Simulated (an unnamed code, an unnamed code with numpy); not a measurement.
# BN: hot electrons and the phonons, part 2 of 3

Wanted: frequencies and pressure of BN with hot electrons and cold ions.

unnamed code; DFT PBE, scalar-relativistic, plane waves, PAW.

So far. Step 5 (Ground state, smearing width 0.2 eV, width 0.2 eV): Against step 3 (now smearing width 0.2 eV and width 0.2 eV), the free energy stays within 0.05 meV an atom and the gap on the ground-state mesh stays at 5.23 eV. Step 6 (Phonons, smearing width 0.2 eV, width 0.2 eV): Against step 4 (now smearing width 0.2 eV and width 0.2 eV), the free energy stays within 0.05 meV an atom and the gap on the ground-state mesh stays at 5.23 eV. The relaxed cell has a = 2.555, c = 4.225 Å (conventional setting).

## 7. Ground state, smearing width 0.5 eV, width 0.5 eV

The geometry of step 5 again, with the smearing width changed.

input.yaml reads:

```yaml
crystal:
  lattice:
    - [2.5545414624, 0.0, 0.0]
    - [-1.2772707312, 2.2122978014, 0.0]
    - [0.0, 0.0, 4.224553678]
  atoms:
    - { symbol: B, position: [0.6666666667, 0.3333333333, 0.9998056316] }
    - { symbol: B, position: [0.3333333333, 0.6666666667, 0.4998056316] }
    - { symbol: "N", position: [0.6666666667, 0.3333333333, 0.6251943684] }
    - { symbol: "N", position: [0.3333333333, 0.6666666667, 0.1251943684] }
kpoints:
  mp_grid: { grid: [15, 15, 8] }
hamiltonian:
  xc: pbe
scf:
  occupations: { method: fermi_dirac, width: 0.5 }
  n_extra_bands: 10
output:
  forces: true
  stress: true
  eigenvalues: true
  populations: true
```

On the command line:

```bash
$ dft run input.yaml --threads 4 --pin off --max-ram 8192MiB --backend cpu --events-out ev --progress --plain --runs-dir out
```

Numbers of over 12 decimals in the logs are rounded to 6 here.

What it wrote:

```text
[...]
Crystal: 4 atoms, lattice volume = 23.875 Å³
Basis set: ecut = 420 eV, 465 PW (Γ), exchange–correlation on 36×36×60 points (8 copies of the dense FFT grid, shifted against one another)
Bands: 18, of which v1, the nominal top of the filled ones, is band 8 counted from 1 (7 counted from 0)
Symmetry: 12 space group operations
[...]
k-points: 135 of 1800 (time reversal used)
[...]
k-point 2: bands = [... 4 lower, 9.3202, 9.3202, 10.7917, 10.7917, 19.9443, 19.9443, 20.3369, 20.5633, ... 6 higher]
  k-point 134: bands = [... 4 lower, 3.5216, 3.5216, 8.1656, 8.1656, 20.4225, 20.4225, 21.3257, 21.3257, ... 6 higher]
--- Löwdin populations: 4 sites ---
  site symbol       q [e]
     0      B      2.6811
     1      B      2.6811
     2      N      5.2897
     3      N      5.2897
  spilling = 0.003645 (of n_electrons = 16.000000)
[key lines of the parts left out:]
SCF converged after 6 iterations
Free energy (F): -1084.483405 eV
Fermi energy:    13.975030 eV
P = ⅓ Tr σ = 0.0057 GPa (0.057 kbar)
```

Elapsed: 1.6 s, on 4 threads of Arm Neoverse V1, shared host; peak memory 0.36 GiB; 6 s of CPU time.

Against step 5 (now smearing width 0.5 eV and width 0.5 eV), the free energy moves by -0.1 meV an atom and the gap on the ground-state mesh stays at 5.23 eV.

## 8. Phonons, smearing width 0.5 eV, width 0.5 eV

The geometry of step 6 again, with the smearing width changed.

input.yaml, as its differences from that of step 7:

```diff
@@ -18,5 +18,4 @@
 output:
-  forces: true
-  stress: true
   eigenvalues: true
-  populations: true
+phonons:
+  method: dfpt
```

What it wrote:

```text
[...]
Crystal: 4 atoms, lattice volume = 23.875 Å³
Basis set: ecut = 420 eV, 465 PW (Γ), exchange–correlation on 36×36×60 points (8 copies of the dense FFT grid, shifted against one another)
Bands: 18, of which v1, the nominal top of the filled ones, is band 8 counted from 1 (7 counted from 0)
Symmetry: 12 space group operations
k-points: 488 of 1800 (irreducible under 2 space group operations, time reversal used)
[...]
k-point 1: bands = [... 4 lower, 9.1282, 10.3850, 11.0642, 11.0642, 19.6223, 19.6223, 19.9533, 20.5625, ... 6 higher]
  k-point 2: bands = [... 4 lower, 9.3202, 9.3202, 10.7917, 10.7917, 19.9443, 19.9443, 20.3369, 20.5633, ... 6 higher]
  k-point 487: bands = [... 4 lower, 4.3703, 5.5193, 7.3717, 8.0765, 18.2342, 21.0511, 22.1363, 23.7133, ... 6 higher]
[...]
ASR residual: 2.300e-5 → 0.000e0 eV/Å²; symmetrization residual: 1.052e-4 eV/Å²
  ASR residual per site (eV/Å²): 1.03e-5 1.03e-5 2.30e-5 2.30e-5
[...]
[key lines of the parts left out:]
SCF converged after 7 iterations
Free energy (F): -1084.483405 eV
Fermi energy:    13.975032 eV
```

Wall time 21 s (4 threads); peak memory 0.84 GiB.

Against step 6 (now smearing width 0.5 eV and width 0.5 eV), the free energy moves by -0.1 meV an atom and the gap on the ground-state mesh stays at 5.23 eV.

## 9. Self-consistent run, smearing width 0.9 eV, width 0.9 eV

Against step 7, at the same geometry, the smearing width changes.

input.yaml, as its differences from that of step 8:

```diff
@@ -15,7 +15,8 @@
 scf:
-  occupations: { method: fermi_dirac, width: 0.5 }
+  occupations: { method: fermi_dirac, width: 0.9 }
   n_extra_bands: 10
 output:
+  forces: true
+  stress: true
   eigenvalues: true
-phonons:
-  method: dfpt
+  populations: true
```

What it wrote:

```text
[...]
Crystal: 4 atoms, lattice volume = 23.875 Å³
Basis set: ecut = 420 eV, 465 PW (Γ), exchange–correlation on 36×36×60 points (8 copies of the dense FFT grid, shifted against one another)
Bands: 18, of which v1, the nominal top of the filled ones, is band 8 counted from 1 (7 counted from 0)
Symmetry: 12 space group operations
[...]
k-points: 135 of 1800 (time reversal used)
[...]
k-point 2: bands = [... 4 lower, 9.3091, 9.3091, 10.7789, 10.7789, 19.9412, 19.9412, 20.3318, 20.5564, ... 6 higher]
  k-point 134: bands = [... 4 lower, 3.5140, 3.5140, 8.1559, 8.1559, 20.4180, 20.4180, 21.3169, 21.3169, ... 6 higher]
--- Löwdin populations: 4 sites ---
  site symbol       q [e]
     0      B      2.6828
     1      B      2.6828
     2      N      5.2869
     3      N      5.2869
  spilling = 0.003792 (of n_electrons = 16.000000)
[key lines of the parts left out:]
SCF converged after 6 iterations
Free energy (F): -1084.518496 eV
Fermi energy:    13.971295 eV
P = ⅓ Tr σ = 0.6571 GPa (6.571 kbar)
```

The job ended after 1.6 s (4 threads; peak memory 0.36 GiB; 6 s of CPU time).

Against step 7 (now smearing width 0.9 eV and width 0.9 eV), the free energy moves by -8.8 meV an atom, the gap on the ground-state mesh goes from 5.23 to 5.24 eV and the pressure goes from 0.01 to 0.66 GPa.

## 10. Phonons, smearing width 0.9 eV, width 0.9 eV

The geometry of step 8 again, with the smearing width changed.

input.yaml, as its differences from that of step 9:

```diff
@@ -18,5 +18,4 @@
 output:
-  forces: true
-  stress: true
   eigenvalues: true
-  populations: true
+phonons:
+  method: dfpt
```

What it wrote:

```text
[...]
Crystal: 4 atoms, lattice volume = 23.875 Å³
Basis set: ecut = 420 eV, 465 PW (Γ), exchange–correlation on 36×36×60 points (8 copies of the dense FFT grid, shifted against one another)
Bands: 18, of which v1, the nominal top of the filled ones, is band 8 counted from 1 (7 counted from 0)
Symmetry: 12 space group operations
k-points: 488 of 1800 (irreducible under 2 space group operations, time reversal used)
[...]
k-point 1: bands = [... 4 lower, 9.1172, 10.3739, 11.0511, 11.0511, 19.6195, 19.6195, 19.9486, 20.5555, ... 6 higher]
  k-point 2: bands = [... 4 lower, 9.3091, 9.3091, 10.7789, 10.7789, 19.9412, 19.9412, 20.3318, 20.5564, ... 6 higher]
  k-point 487: bands = [... 4 lower, 4.3628, 5.5103, 7.3620, 8.0675, 18.2281, 21.0440, 22.1302, 23.7064, ... 6 higher]
[...]
ASR residual: 1.172e-4 → 0.000e0 eV/Å²; symmetrization residual: 1.045e-4 eV/Å²
  ASR residual per site (eV/Å²): 3.96e-5 3.96e-5 1.17e-4 1.17e-4
[...]
[key lines of the parts left out:]
SCF converged after 7 iterations
Free energy (F): -1084.518496 eV
Fermi energy:    13.971296 eV
```

Run time: 24 s. Hardware: 4 threads; peak memory 0.87 GiB.

Against step 8 (now smearing width 0.9 eV and width 0.9 eV), the free energy moves by -8.8 meV an atom and the gap on the ground-state mesh goes from 5.23 to 5.24 eV.

## 11. The series

This step: DFT PBE, scalar-relativistic, plane waves, PAW (unnamed code with numpy post-processing).

At the cell of the ground state; adiabatic phonons, no LO-TO term. Series, by row:

```tsv
Fermi-Dirac width x as an electron temperature (eV)	electron temperature (K)	pressure change (GPa)	gap between the band sets (eV)	Fermi level - valence top (eV)	largest force component (eV/Å)	highest Γ mode (cm⁻¹)	lowest optical Γ mode (cm⁻¹)	lowest mode off Γ (cm⁻¹)
0.05	580	0.002	5.227	2.627	0.0011	1110	471.8	-
0.2	2321	0.002	5.227	2.737	0.0011	1110	471.8	-
0.5	5802	0.012	5.228	2.81	9.00e-4	1110	471.7	-
0.9	10444	0.663	5.235	2.82	0.0371	1095	468	-
```

The frequency by Fermi-Dirac width x as an electron temperature:

```tsv
Fermi-Dirac width x as an electron temperature (eV)	highest Γ mode (cm⁻¹)	lowest optical Γ mode (cm⁻¹)
0.050	1110	472
0.200	1110	472
0.500	1110	472
0.900	1095	468
```

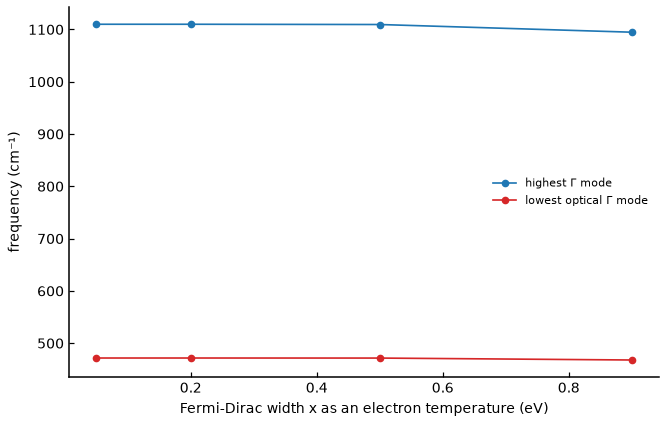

Frequency against Fermi-Dirac width x as an electron temperature.

(Part 2 of 3 ends here.)

[Launcher and loader lines and one remark on files are left out of these logs.]

[Logs are printed without paths, hosts, clocks, repeated set-up lines and the standing remarks that a program may print on its own settings, such as how far it seeks lower states.]

[Hosts, paths, dates, database ids (printed as entryN), source tags and the programs' standing remarks are cut or masked in the printed files.]
